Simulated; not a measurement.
**Energy of Al₂O₃ along a strain of the cell**

System: Al₂O₃ (5 atoms in the cell).
Method: DFT LDA+D3(BJ), scalar-relativistic, plane waves, PAW, PAW set soft_1, no spin polarisation.

The 6 runs differ only in the geometry, by a strain of the cell at fixed fractional positions. Against run 4, the strain is εzz = η. The structure derives from a Materials Project entry.

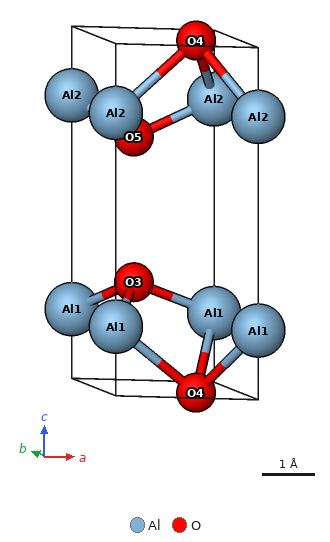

Figure 1. The structure of run 4 (ball-and-stick view of the cell of the calculation, seen slightly off an axis; atoms are numbered from 1 in the order of the input).

### Input of run 4
```yaml
crystal:
  lattice:
    - [2.8499, 0.0, 0.0]
    - [-1.42495, 2.4680857982, 0.0]
    - [0.0, 0.0, 6.9395197271]
  atoms:
    - { symbol: Al, position: [0.0, 0.0, 0.1965477898] }
    - { symbol: Al, position: [0.0, 0.0, 0.8034522102] }
    - { symbol: O, position: [0.3333333333, 0.6666666667, 0.2931655293] }
    - { symbol: O, position: [0.6666666667, 0.3333333333, 0.0] }
    - { symbol: O, position: [0.3333333333, 0.6666666667, 0.7068344707] }
basis:
  ecutwfc: 520.0
kpoints:
  mp_grid: { grid: [9, 9, 4] }
hamiltonian:
  xc: lda
  pseudopotentials: { kind: paw, paw: { folder: soft_1 } }
  dispersion: d3bj
scf:
  occupations: { method: gaussian, width: 0.05 }
output:
  forces: true
  stress: true
  eigenvalues: true
```

Command:
```bash
dft run input.yaml --threads 1 --pin off --max-ram 2048MiB --backend cpu --events-out ev --progress --plain --runs-dir out
```

Lattice vectors (Å) and fractional positions of run 4:
```
   2.849900    0.000000    0.000000
  -1.424950    2.468086    0.000000
   0.000000    0.000000    6.939520
Al  0.000000  0.000000  0.196548
Al  0.000000  0.000000  0.803452
O   0.333333  0.666667  0.293166
O   0.666667  0.333333  0.000000
O   0.333333  0.666667  0.706834
```

Run 2 differs from it as follows:
```diff
-    - [0.0, 0.0, 6.9395197271]
+    - [0.0, 0.0, 6.5231]
```

### Results, with one run withheld

```csv
run,strain parameter η (%),"free energy per atom, from the lowest run given (meV)",pressure (GPa),gap on the mesh (eV)
1,−8.9995,83.25,11.31,4.05
2,−6.0007,?,?,?
3,−3.0005,7.01,−0.24,4.39
4,0.0000,0.00,−4.70,4.50
5,2.9999,10.29,−8.45,4.56
6,6.0001,35.76,−11.61,4.57
```

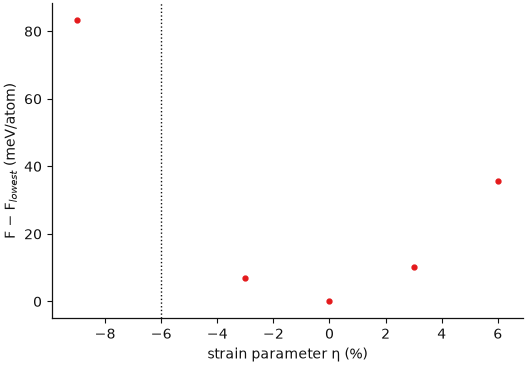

Figure 2. Free energy per atom of the runs given; the dotted line marks run 2.

Estimate the energy of run 2 from the others.

A cubic polynomial in the coordinate, fitted to the 5 runs given, misses them by at most 0.05 meV per atom. With x = η + 0.6000, it reads F = −0.10804 − 0.49648 x + 0.99694 x² − 0.014933 x³ (meV per atom). At run 2 it gives 34.00 meV per atom, and the run itself gives 33.79. The fit has its minimum at η = −0.3496 %. The gap on the mesh goes, without turning, from 4.05 eV in run 1 to 4.57 eV in run 6; run 2 has 4.25 eV. These are gaps of this functional on this mesh, which can miss the band edges; they aren't the measured gap.

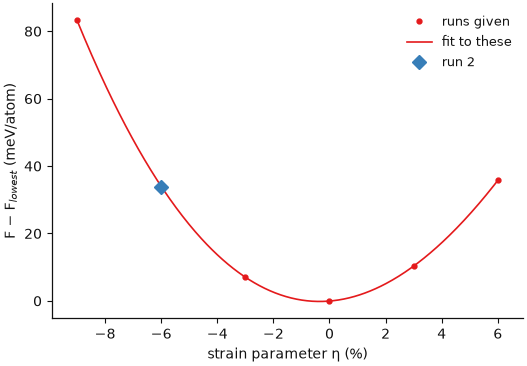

Figure 3. The fit and the withheld run.

### Output, shortened to warnings, some set-up lines, iterations and results (run 2)
```
Warning: [file] the record states the generating functional pbe (its physics header spells it `PBE`), which answers neither for hamiltonian.xc's functional nor for the lda family's — results may be inconsistent (PPs are generated against a specific XC)
Warning: [file] the record states the generating functional pbe (its physics header spells it `PBE`), which answers neither for hamiltonian.xc's functional nor for the lda family's — results may be inconsistent (PPs are generated against a specific XC)
Warning: the engine holds no damping parameters fitted to this dispersion correction and functional, so the run takes those fitted to pbe (hamiltonian.dispersion, under Limitations)
Basis set: ecut = 520 eV, 1201 PW (Γ)
Symmetry: 12 space group operations
k-points: 36 of 324 (time reversal used)
Initial density: superposition of atomic densities (chi_scale 0.1, normalization cell, long waves kept (reshape's long-wave potential 0.13 eV rms))
[...]
SCF iter   1: F=—  HF=-2701.739675 eV  |F-HF|=—  |Δ(HF+E_count)|=         —  Δρ=1.26e-1  dr2=6.94e0  ethr=3.10e-3  ⟨swp⟩=6.3  Hψ=3639  notcnv=0
SCF iter   2: F=—  HF=-2699.555608 eV  |F-HF|=—  |Δ(HF+E_count)|=    2.18e0  Δρ=3.40e-2  dr2=3.08e-1  ethr=3.10e-3  ⟨swp⟩=3.0  Hψ=1574  notcnv=0  defer=36
SCF iter   3: F=—  HF=-2699.456421 eV  |F-HF|=—  |Δ(HF+E_count)|=   9.92e-2  Δρ=1.22e-2  dr2=3.97e-2  ethr=1.28e-3  ⟨swp⟩=2.0  Hψ=960  notcnv=0  defer=36
SCF iter   4: F=—  HF=-2699.445213 eV  |F-HF|=—  |Δ(HF+E_count)|=   1.12e-2  Δρ=8.65e-4  dr2=3.25e-4  ethr=1.66e-4  ⟨swp⟩=2.9  Hψ=1017  notcnv=0  defer=36
SCF iter   5: F=—  HF=-2699.445144 eV  |F-HF|=—  |Δ(HF+E_count)|=   6.89e-5  Δρ=2.48e-4  dr2=1.24e-5  ethr=1.35e-6  ⟨swp⟩=2.1  Hψ=890  notcnv=0
SCF iter   6: F=—  HF=-2699.445141 eV  |F-HF|=—  |Δ(HF+E_count)|=   2.51e-6  Δρ=9.07e-5  dr2=2.76e-6  ethr=5.18e-8  ⟨swp⟩=2.0  Hψ=969  notcnv=0
SCF iter   7: F=-2699.445140 eV  HF=-2699.445140 eV  |F-HF|=2.46e-8  |Δ(HF+E_count)|=   8.94e-7  Δρ=1.48e-5  dr2=4.41e-8  ethr=4.17e-10  ⟨swp⟩=5.5  Hψ=3418  notcnv=0
SCF 1 converged in 7 iterations: F = -2699.445140 eV  dr2 = 4.41e-8
SCF converged after 7 iterations
Free energy (F): -2699.445140 eV
Harris-Foulkes:  -2699.445140 eV  (|F-HF|=2.46e-8)
Internal energy: -2699.445140 eV  (E = F + TS)
E sigma→0 (E₀):  -2699.445140 eV
Fermi energy:    8.903603 eV
--- Per-component energies (eV) ---
  E_band       = -4.892081
  E_kinetic    = 569.080807
  E_local      = -1179.656595  (includes V_loc(G=0)·N_el)
  E_nonlocal   = 185.291184
  E_hartree    = 451.620256
  E_xc         = -292.028989
  E_vxc        = -338.298147  (∫ρ·V_xc dr)
  E_paw        = -1348.823226  (= ΣΔE_a)
  E_vpaw       = -144.549737  (= ΣTr[D̂ρ^β])
  E_aug_tail   = 0.000663  (compensation charges beyond the density's cutoff)
  E_ewald      = -1084.232233
  E_disp       = -1.099203  (pairwise vdW)
  E_core_change = 0.402198  (= ΣΔE_core)
  E_smearing   = -0.000000  (= −TS)
  E_closure    = 0.000000  (closes the sum)
  Σ components = -2699.445140   (vs F -2699.445140, Δ=0.00e0)
--- Forces (eV/Å), atoms counted from 1 ---
  atom   1  Al    -0.00000000     0.00000000     1.06049085
  atom   2  Al    -0.00000000     0.00000000    -1.06049085
  atom   3  O      0.00000000    -0.00000000     0.47496558
  atom   4  O     -0.00000000     0.00000000    -0.00000000
  atom   5  O      0.00000000    -0.00000000    -0.47496558
  max |Σ_I F_I| component: 2.22e-16 eV/Å
--- Stress (GPa, compression-positive) ---
       -2.721887      -0.000000      -0.000000
       -0.000000      -2.721887       0.000000
       -0.000000       0.000000      20.569964
  P = ⅓ Tr σ = 5.0421 GPa (50.421 kbar)
```

Notes on the run: the PAW datasets were made with another functional; the dispersion correction has no parameters fitted for this combination and takes those fitted for PBE.

Time and hardware: 6 timed runs behind this (LDA+D3(BJ) single point; inputs of 5 atoms) needed 6.4 to 7.7 s of wall time each (median 7.3 s), on one thread of Arm Neoverse N1. The hosts were shared with other jobs. The program was a development build.
